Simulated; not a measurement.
Single-point calculation of C3H10GeO (charge −3)

- system: C3H10GeO, charge −3, multiplicity 2
- method: UKS BLYP/def2-TZVPP

Some settings of this run were made unusual or wrong on purpose. The geometry comes from this level: PBE0-D4/def2-TZVP. Figures and captions count atoms from 1; the log counts them from 0 in places.

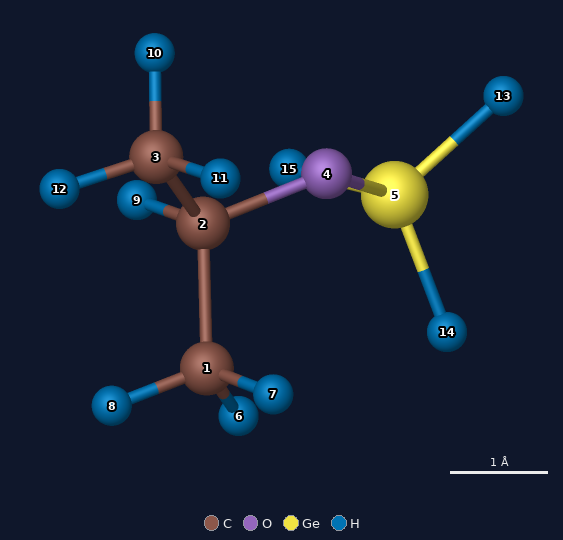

*The input geometry (ball-and-stick view, seen at a tilt; atoms are numbered from 1 in the order of the input). Sticks mark near contacts.*

Input
```yaml
crystal:
  periodic: [false, false, false]
  atoms:
    - {symbol: C, position_ang: [-0.865450, -1.212826, -0.063475]}
    - {symbol: C, position_ang: [0.121531, -0.198995, 0.485640]}
    - {symbol: C, position_ang: [1.306447, -0.865488, 1.151073]}
    - {symbol: O, position_ang: [0.633162, 0.630860, -0.544539]}
    - {symbol: Ge, position_ang: [-0.380392, 1.910421, -1.249717]}
    - {symbol: H, position_ang: [-1.729221, -0.724008, -0.521773]}
    - {symbol: H, position_ang: [-0.381601, -1.831801, -0.823338]}
    - {symbol: H, position_ang: [-1.235163, -1.864237, 0.732130]}
    - {symbol: H, position_ang: [-0.394924, 0.424336, 1.233900]}
    - {symbol: H, position_ang: [1.999954, -0.114999, 1.533673]}
    - {symbol: H, position_ang: [1.839529, -1.487698, 0.427841]}
    - {symbol: H, position_ang: [0.981505, -1.497342, 1.981061]}
    - {symbol: H, position_ang: [0.606686, 2.835771, -1.968243]}
    - {symbol: H, position_ang: [-1.400729, 1.318998, -2.241594]}
    - {symbol: H, position_ang: [-1.123134, 2.626306, -0.103241]}
basis:
  gaussian: {orbitals: def2-TZVPP}
total_charge: -3
magnetization: {spin_polarized: true, initial_magnetization: 1}
hamiltonian: {xc: {name: BLYP}}
accuracy: high
output: {forces: true}
```

Launch command:
```bash
dft run in.yaml --threads 4 --pin off --events-out ev --progress --plain --max-ram 11315MiB
```

Log
```
Functional definition: BLYP
  name "BLYP"
  cite "Becke, Phys. Rev. A 38, 3098 (1988) doi:10.1103/PhysRevA.38.3098"
  cite "Lee, Yang & Parr, Phys. Rev. B 37, 785 (1988) doi:10.1103/PhysRevB.37.785"
  parameter beta = 0.0042
  parameter a = 0.04918
  parameter b = 0.132
  parameter c = 0.2533
  parameter d = 0.349
  exchange = b88_x(beta = beta)
  correlation = lyp_c(a = a, b = b, c = c, d = d)
5609 factors; integrals over basis functions are off by at most 2.9e-8 eV
mean field evaluation 1: about -61771.9044 eV, gradient 1.0e2 eV
mean field evaluation 2: about -61509.3033 eV, gradient 2.7e2 eV
mean field evaluation 4: about -61809.3318 eV, gradient 4.6e1 eV
mean field evaluation 8: about -61822.7598 eV, gradient 6.2e0 eV
mean field evaluation 16: about -61823.1731 eV, gradient 2.3e-1 eV
mean field evaluation 32: about -61823.1738 eV, gradient 2.8e-4 eV
mean field evaluation 64: about -61820.4071 eV, gradient 1.0e1 eV
mean field evaluation 96: about -61823.1103 eV, gradient 7.6e-1 eV
mean field evaluation 128: about -61822.7698 eV, gradient 1.3e0 eV
mean field -61823.17382278 eV, -2271.9597327350 hartree, gradient 6.4e-8 eV, S^2 0.769476; 10 other end points of the search recorded, 0 dependent functions left out
the calculation of the forces begins
reference -61823.17388868 eV, -2271.9597351565 hartree; 36, 35 occupied and 276, 277 virtual orbitals, 5609 factors
Total energy: -61823.17388868 eV, -2271.9597351565 hartree
Atom 0 at    -0.865450    -1.212826    -0.063475 Å, force     0.330137     0.152715    -0.231387 eV/Å
Atom 1 at     0.121531    -0.198995     0.485640 Å, force     0.301652    -0.223688    -0.127746 eV/Å
Atom 2 at     1.306447    -0.865488     1.151073 Å, force    -0.237339    -0.025766    -0.612493 eV/Å
Atom 3 at     0.633162     0.630860    -0.544539 Å, force     1.717497    -1.221497     0.591500 eV/Å
Atom 4 at    -0.380392     1.910421    -1.249717 Å, force    -0.997875     1.128060    -0.481010 eV/Å
Atom 5 at    -1.729221    -0.724008    -0.521773 Å, force    -0.680118     0.304958    -0.258622 eV/Å
Atom 6 at    -0.381601    -1.831801    -0.823338 Å, force    -0.053384    -0.515951    -0.192132 eV/Å
Atom 7 at    -1.235163    -1.864237     0.732130 Å, force    -0.417027    -0.835279     0.702274 eV/Å
Atom 8 at    -0.394924     0.424336     1.233900 Å, force    -0.105215     0.011271     0.239024 eV/Å
Atom 9 at     1.999954    -0.114999     1.533673 Å, force     0.641614     0.698024     0.544709 eV/Å
Atom 10 at     1.839529    -1.487698     0.427841 Å, force     0.392808    -0.511979    -0.031791 eV/Å
Atom 11 at     0.981505    -1.497342     1.981061 Å, force    -0.023908    -0.868519     1.091868 eV/Å
Atom 12 at     0.606686     2.835771    -1.968243 Å, force     1.341022     1.394916    -1.014892 eV/Å
Atom 13 at    -1.400729     1.318998    -2.241594 Å, force    -1.281619    -0.446079    -1.181200 eV/Å
Atom 14 at    -1.123134     2.626306    -0.103241 Å, force    -0.928246     0.958815     0.961897 eV/Å
Dipole moment:    -0.256504     1.296922    -1.055884 e Å
```

What the run reported

```json
{"quantity": "outcome", "value": "converged"}
{"quantity": "total energy", "value": "−61823.1739 eV"}
{"quantity": "⟨S²⟩", "value": "0.769"}
{"quantity": "SCF solution under orbital rotations", "value": "stable"}
{"quantity": "largest force (length of the vector)", "value": "2.189 eV/Å"}
{"quantity": "hardware", "value": "4 threads of Arm Neoverse V1, 23 GiB of memory available, shared host"}
{"quantity": "wall time", "value": "87 s (CPU time 5.5 min)"}
{"quantity": "peak memory", "value": "3.4 GiB"}
```

Diagnosis

The input was spoiled on purpose: charge. The program still converged, but the numbers can't be taken as results for the intended system.
